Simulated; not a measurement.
## LiF (Fm-3m): birefringence under uniaxial strain

Cubic LiF (Fm-3m) is strained along the cube axis z = [001] with x and y held fixed, and the static electronic response is computed along x and z.

Cell: a, b, c = 2.848, 2.848, 2.848 Å (primitive vectors), 2 atoms.

Method: PBE, independent particles, k-mesh 10×10×10 with interpolation inside its cells, Gaussian parameter 0.1 eV.

Launch of the response step: `dft run input.yaml --threads 4 --pin off --max-ram 8192MiB --backend cpu --events-out ev --progress --plain --runs-dir out`. The series took 17 s in all, on 4 threads of Intel(R) Xeon(R) Platinum 8488C (Sapphire Rapids), with other jobs on the host.

```tsv
strain along z (%)	ε∞ along x	ε∞ along z	ε_z − ε_x
-2.0	?	?	?
-1.0	2.0914	2.0867	-0.0047
+0.0	2.0868	2.0868	+0.0000
+1.0	2.0825	2.0867	+0.0043
+2.0	2.0781	2.0869	+0.0088
+3.0	2.0736	2.0868	+0.0133
```

To first order the splitting is linear in the strain, ε_z − ε_x = −ε² (p₁₁ − p₁₂) · strain.

Working, on the rows shown:

| x = strain | y = ε_z − ε_x |
| --- | --- |
| -0.01 | -0.0047 |
| 0 | 0 |
| 0.01 | 0.0043 |
| 0.02 | 0.0088 |
| 0.03 | 0.0133 |

Means: x̄ = 0.01, ȳ = 0.00434. Σ(x − x̄)(y − ȳ) = 0.000448, Σ(x − x̄)² = 0.001. Slope = 0.000448 / 0.001 = 0.448; intercept = ȳ − slope · x̄ = -0.00014. The line misses the rows shown by at most 0.00014.

Task: Fill in the last column of the withheld row.

Result: At x = -0.02 the line gives y = -0.0091. The run gave -0.0100, so the extrapolation is off by 0.0009, 4 % of the range in the table.

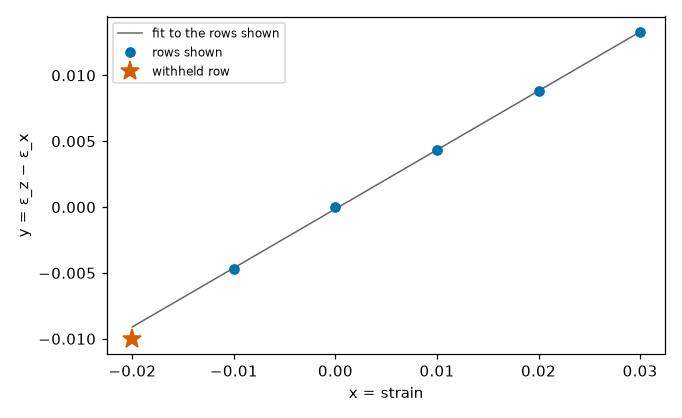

Between the rows on either side of x = 0 the slope is (0.0043 − -0.0047) / (0.01 − (-0.01)) = 0.45. So p₁₁ − p₁₂ = −0.45 / 2.09² = -0.103, and 1 % of strain gives n_z − n_x = +0.0016. These are long-wavelength values at fixed fractional positions; over small gaps they hang strongly on the gap. Excitons are left out and so are local fields; PBE gaps are as a rule too small.

[Logs are printed without paths, hosts, clocks, repeated set-up lines and the standing remarks that a program may print on its own settings, such as how far it seeks lower states.]
